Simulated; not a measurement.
# The substitutional impurity Ga_Si in Si3N4 (P6_3/m) at charge −1, part 2 of 2

One charge state (−1) of a substitutional impurity in Si3N4 (P6_3/m), run in a cell of 126 host atoms with 1 Si taken out and 1 Ga put in.

Plane-wave PAW DFT, PBEsol; relaxation and single points of a defect supercell at fixed charge in a uniform background.

So far: Set-up; Relaxation, PBEsol.

## Step 2: Relaxation, PBEsol (continued)

Level of this step: plane-wave PAW DFT, PBEsol; relaxation of all atoms of a defect supercell at fixed charge in a uniform background; PAW set soft_1.

Step by step:

```tsv
step	energy less that of the first step (eV)	largest force component (eV/Å)
1	0.0000	6.8168
2	-4.1937	3.1356
3	-6.2155	0.6356
4	-6.2690	0.3004
5	-6.2735	0.2736
6	-6.2872	0.0189
7	-6.2872	0.0189
```

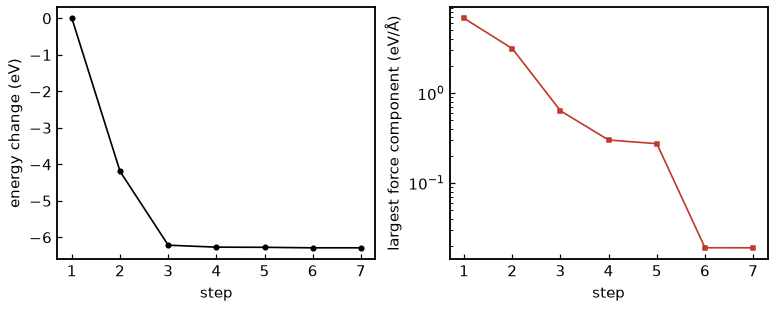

Energy and largest force along the relaxation.

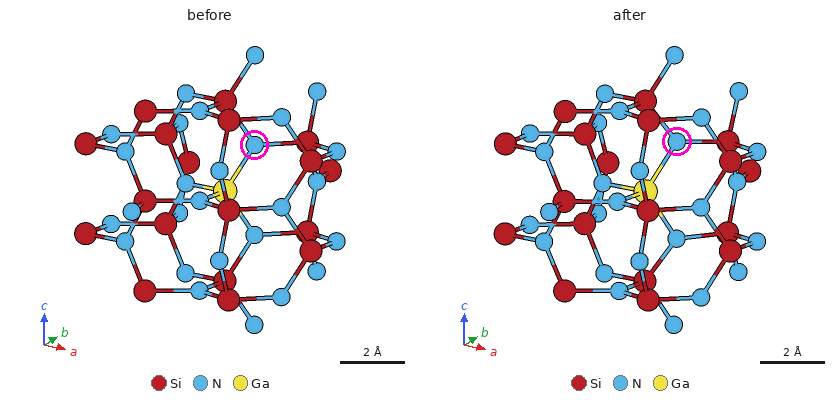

Before and after: the atoms that start within 5 Å of the centre. N113, which moves most, is ringed if it is among them.

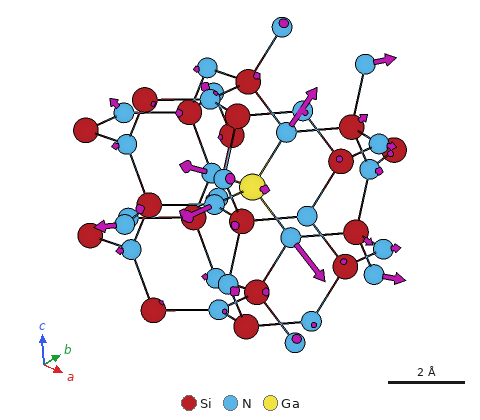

Displacements in the relaxation from the typed sites near the centre, exaggerated, the mean shift taken out; the longest in the cell stands for 0.14 Å.

The atoms that moved most (Å, from the sites as typed, ahead of the random displacement, the mean shift of all atoms taken out):

```tsv
atom	dx	dy	dz	length
N113	0.009	0.080	0.115	0.140
N71	0.009	0.080	-0.115	0.140
N62	0.110	-0.084	0.000	0.138
N67	-0.080	-0.074	0.000	0.108
N35	0.009	0.068	-0.014	0.070
N119	0.009	0.067	0.014	0.069
N76	0.011	-0.067	0.000	0.068
N116	0.034	0.018	0.011	0.040
```

The largest force component ends at 0.0189 eV/Å, within the tolerance of 0.02 eV/Å. The energy fell by 6.29 eV, counted from the randomly displaced start.

Neighbours of Ga44 at the end:

```tsv
atom	distance (Å)
N71	1.866
N113	1.866
N62	1.870
N67	1.881
Si86	2.916
Si2	2.916
Si56	3.011
Si52	3.046
N83	3.062
Si89	3.071
Si47	3.071
Si91	3.106
Si49	3.106
```

## Step 3: Single point

Defect states can disperse in a cell of this size, so the energy is taken again at a 2×2×2 shifted mesh, on the relaxed structure. This run also reports how far each state near the gap is spread.

The sampling is now a 2×2×2 shifted mesh.

The input, qm1.point/input.yaml:

```yaml
crystal:
  checkpoint: "../qm1.relax.run"
  host: checkpoint
total_charge: -1
basis:
  ecutwfc: 420
  xc_grid: 2
hamiltonian:
  xc: pbesol
  pseudopotentials: { kind: paw, paw: { folder: soft_1 }, xc_functional: pbe }
kpoints:
  mp_grid: { grid: [2, 2, 2], shift: [0.5, 0.5, 0.5] }
scf:
  occupations: { method: fermi_dirac, width: 0.01 }
  max_iter: 100
output:
  forces: true
  eigenvalues: true
  charged_corrections:
    epsilon: [4.29, 4.29, 4.37]
    static_epsilon: [8.29, 8.29, 8.25]
    defect_position: [0.352834, 0.473222, 0.583333]
  eigenstates: { localisation: true }
  populations: true
  band_densities: [{ bands: [v1, v1] }, { bands: [c1, c1] }]
  write_density: true
  write_potential: true
  volumetric_format: npy
  elf: true
checkpoint:
  read: "../qm1.relax.run"
  write: "../qm1.point.run"
  compress: false
  write_wavefunctions: false
  write_every: 100000
```

Run with:

```bash
$ dft run input.yaml --threads 4 --pin off --max-ram 15073MiB --backend cpu --events-out ev --progress --plain --runs-dir out
```

Numbers of over 12 decimals in the logs are rounded to 6 here.

The log of the run:

```text
[...]
crystal.checkpoint: the structure is that of <dir>, a `relax` run, at its step 7: its result, under pbesol at a charge of -1 e; 126 atoms read, 0 with a starting moment; crystal.structure_sha256 for this input is
[...]
Crystal: 126 atoms, lattice volume = 1318.628 Å³
Basis set: ecut = 420 eV, 25805 PW (Γ), exchange–correlation on 180×180×120 points (8 copies of the dense FFT grid, shifted against one another)
Bands: 419, of which v1, the nominal top of the filled ones, is band 293 counted from 1 (292 counted from 0)
Symmetry: 1 space group operations
[...]
k-points: 4 of 8 (time reversal used)
[...]
SCF iter   4: F=-64074.420498 eV  HF=-64074.420498 eV  |F-HF|=2.06e-8  |Δ(HF+E_count)|=   4.80e-8  Δρ=1.04e-6  dr2=2.30e-8  ethr=1.71e-11  ⟨swp⟩=14.8  Hψ=11404  notcnv=0
SCF 1 converged in 4 iterations: F = -64074.420498 eV  dr2 = 2.30e-8
[...]
SCF converged after 4 iterations
Free energy (F): -64074.420498 eV
[...]
Internal energy: -64074.420498 eV  (E = F + TS)
E sigma→0 (E₀):  -64074.420498 eV
Fermi energy:    10.395587 eV
[...]
--- Forces (eV/Å), atoms counted from 1 ---
  atom   1  Si    -0.00175880     0.00305997     0.00072584
  atom   2  Si     0.00002399     0.00262723    -0.01759598
  [... 41 atoms left out ...]
  atom  44  Ga    -0.01196372     0.00981541    -0.00028353
  [... 7 atoms left out ...]
  atom  52  Si     0.00056834     0.00101179     0.00058759
  [... 3 atoms left out ...]
  atom  56  Si    -0.00333149     0.00003705    -0.00110396
  [... 5 atoms left out ...]
  atom  62  N     -0.00028046    -0.00402677    -0.00122801
  [... 4 atoms left out ...]
  atom  67  N     -0.01401254    -0.00374638    -0.00010562
  [... 3 atoms left out ...]
  atom  71  N      0.00695535    -0.00578859     0.00511555
  [... 14 atoms left out ...]
  atom  86  Si    -0.00100720     0.00274868     0.01953634
  [... 4 atoms left out ...]
  atom  91  Si     0.00437813     0.00093772    -0.00368871
  [... 21 atoms left out ...]
  atom 113  N      0.00551674    -0.00582638    -0.00722446
  [... 13 atoms left out ...]
  max |Σ_I F_I| component: 9.87e-6 eV/Å
[...]
F Makov-Payne    = n/a  (the rows are of the electrons' constant alone; dft place-levels tells what screens the charge)
[...]
--- Band table (eV) ---
[...]
[... further k-points left out ...]
--- Löwdin populations: 126 sites ---
  site symbol       q [e]
     0     Si      2.6486
     1     Si      2.6479
  [... 41 atoms left out ...]
    43     Ga     12.1906
  [... 7 atoms left out ...]
    51     Si      2.6479
  [... 3 atoms left out ...]
    55     Si      2.6485
  [... 5 atoms left out ...]
    61      N      5.9150
  [... 4 atoms left out ...]
    66      N      5.9038
  [... 3 atoms left out ...]
    70      N      5.9068
  [... 14 atoms left out ...]
    85     Si      2.6479
  [... 4 atoms left out ...]
    90     Si      2.6469
  [... 21 atoms left out ...]
   112      N      5.9068
  [... 13 atoms left out ...]
  spilling = 0.013797 (of n_electrons = 586.000000)
--- Band densities, each state counted as filled ---
  window                                       electrons  max residual (eV)  cut levels
  bands: [v1, v1]                               2.000000             1.9e-9           0
  bands: [c1, c1]                               2.000000             1.3e-4           0
```

It took 2.2 min on 4 threads of Intel Xeon Platinum 8259CL at 2.50GHz (Skylake/Cascade Lake), shared host; peak memory 9.1 GiB; 8.8 min of CPU time.

In the SCF lines HF is the Harris–Foulkes energy and dr2 the Hartree energy of the density residual, in eV; the loop may stop once dr2 is under the threshold and the program's other checks hold. Hψ counts applications of the Hamiltonian.

Under PBEsol at a 2×2×2 shifted mesh the largest force component on this structure is 0.02 eV/Å.

States next to the filling edge at the first k-point, on the run's own zero (eigenstates.tsv). The participation number counts the atoms that a state is spread over, of 126; bands count from 0.

```tsv
spin	band	energy (eV)	occupation	participation	largest share on	share
both	287	7.660	2.00	43.4	N23	0.06
both	288	7.724	2.00	54.4	N71	0.06
both	289	7.780	2.00	41.4	N64	0.08
both	290	7.852	2.00	44.7	N66	0.06
both	291	7.957	2.00	33.4	N67	0.11
both	292	8.090	2.00	6.9	N62	0.32
both	293	12.671	0.00	93.8	Si15	0.02
both	294	12.736	0.00	112.1	Si53	0.02
both	295	12.753	0.00	94.1	Si100	0.03
both	296	12.945	0.00	78.8	Si51	0.03
both	297	12.992	0.00	95.3	Si8	0.02
```

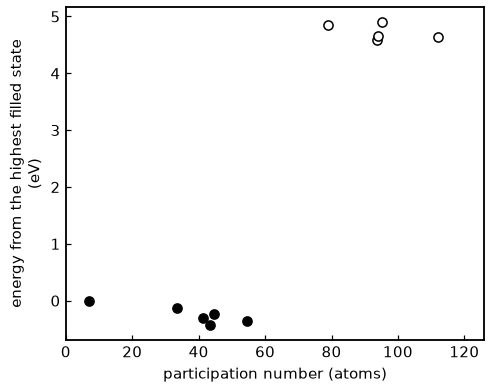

States next to the filling edge at the first k-point: energy against spread. Filled marks are occupied, open marks empty.

Under PBEsol at the first k-point of a 2×2×2 shifted mesh, the highest filled state is spread over 7 of 126 atoms, and the lowest empty one, 4.58 eV above it, is spread over 94 of 126 atoms.

Löwdin populations of the atoms near the centre, and their excess over far atoms of the same element, which can also hold differences between inequivalent host sites (the log counts sites from 0):

```tsv
atom	distance from the centre (Å)	electrons	excess
Ga44	0.03	12.191	-
N67	1.85	5.904	-0.005
N62	1.87	5.915	0.006
N113	1.88	5.907	-0.002
N71	1.88	5.907	-0.002
Si86	2.92	2.648	-0.001
Si2	2.92	2.648	-0.001
Si56	3.03	2.648	0.000
```

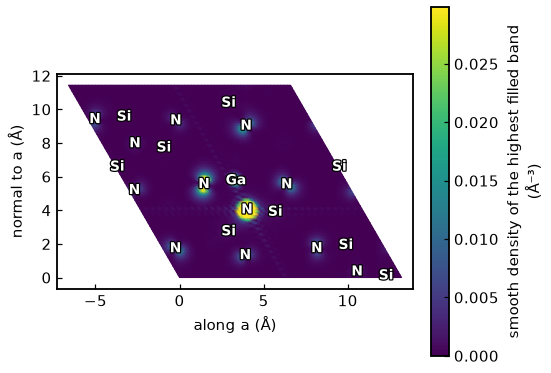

Smooth density of the highest filled band in the ab plane at fractional z = 0.583, through the centre, with atoms of Si and Ga and N within 0.45 Å of it.

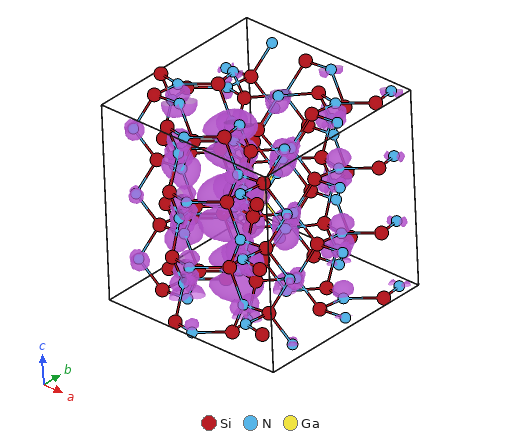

Surface of smooth density of the highest filled band = 0.0056 Å⁻³, which holds about 70 % of the integral of its size.

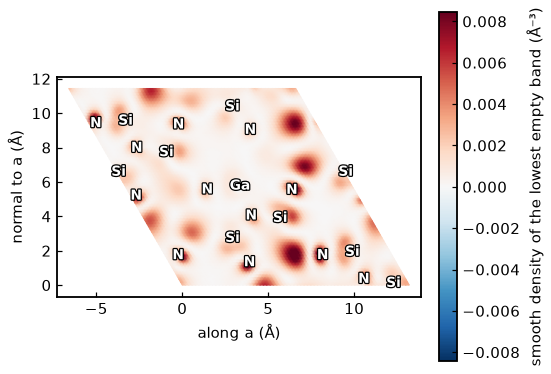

Smooth density of the lowest empty band in the ab plane at fractional z = 0.583, through the centre, with atoms of Si and Ga and N within 0.45 Å of it.

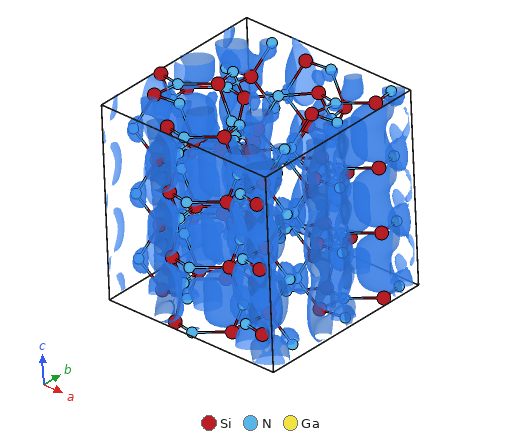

Surface of smooth density of the lowest empty band = 0.0031 Å⁻³, which holds about 50 % of the integral of its size.

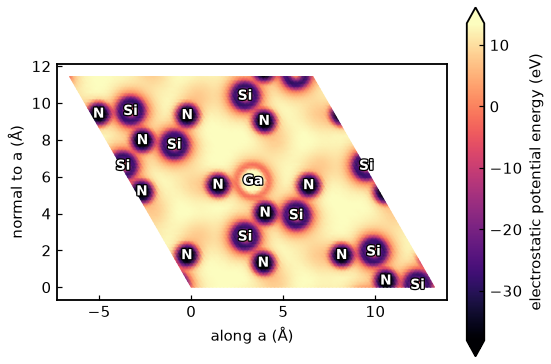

Electrostatic potential energy in the ab plane at fractional z = 0.583, through the centre, with atoms of Si and Ga and N within 0.45 Å of it. With pseudopotentials it is smooth inside the atoms' cores, unlike the true potential.

From the caveats of place-levels on the PBEsol run of this state at a 2×2×2 shifted mesh, each cut to its opening words:

- charge −1: it parts from the run at its places by a charge that spreads by about 3.1 Å along one vector (1.5 Å or more is wide), by its potential at epsilon [4.29, 4.29, [...]

## Step 4: What came out

```
charge                                                                 : −1
total moment                                                           : none, the run has no spin polarisation
energy gained in the first finished relaxation of this state as set up : 6.29 eV, from the randomly displaced start
largest displacement from the ideal sites                              : 0.14 Å
neighbours of Ga44                                                     : N 1.87, N 1.87, N 1.87, N 1.88, Si 2.92, Si 2.92 Å
move of Ga44 off its site                                              : 0.03 Å
highest filled state at the first k-point                              : spread over 7 of 126 atoms
lowest empty state at the first k-point                                : 4.58 eV above it, spread over 94 of 126 atoms
```

**Reading.** At charge −1 the cell relaxes by 6.29 eV from its start (a figure that depends in part on that start) in its first finished relaxation; after the last one (PBEsol) atoms stand up to 0.14 Å from the ideal sites; at the first k-point the highest filled state is spread over 7 of 126 atoms and the lowest empty one lies 4.58 eV above it. place-levels (PBEsol) holds charge −1 at 0 μB, and puts (0/−1) at 0.11 eV above the valence top, with a gap of 4.19 eV. The energy fell by 6.287 eV from the randomly displaced start; against the sites as typed, N113 ends farthest off, by 0.14 Å, once the mean shift is taken out. Against a neutral run at the same places, place-levels reads the difference in charge as wide (3.08 Å where it is widest against the cell, wide from 1.51 Å); the carrier so read can be that of either run. Keep in mind: the images are only 8.7 Å apart; PBEsol makes the gap too small and tends to spread out bound carriers.

[Logs are printed without paths, hosts, clocks, repeated set-up lines and the standing remarks that a program may print on its own settings, such as how far it seeks lower states.]

[Hosts, paths, dates, database ids (printed as entryN), source tags and the programs' standing remarks are cut or masked in the printed files.]

[A defect's name tells the site on which it was built; relaxed atoms can leave that site.]

[For some hosts the program warned that the k-mesh of the response run may be too coarse for force constants and the static dielectric constant; such warnings are not shown here.]
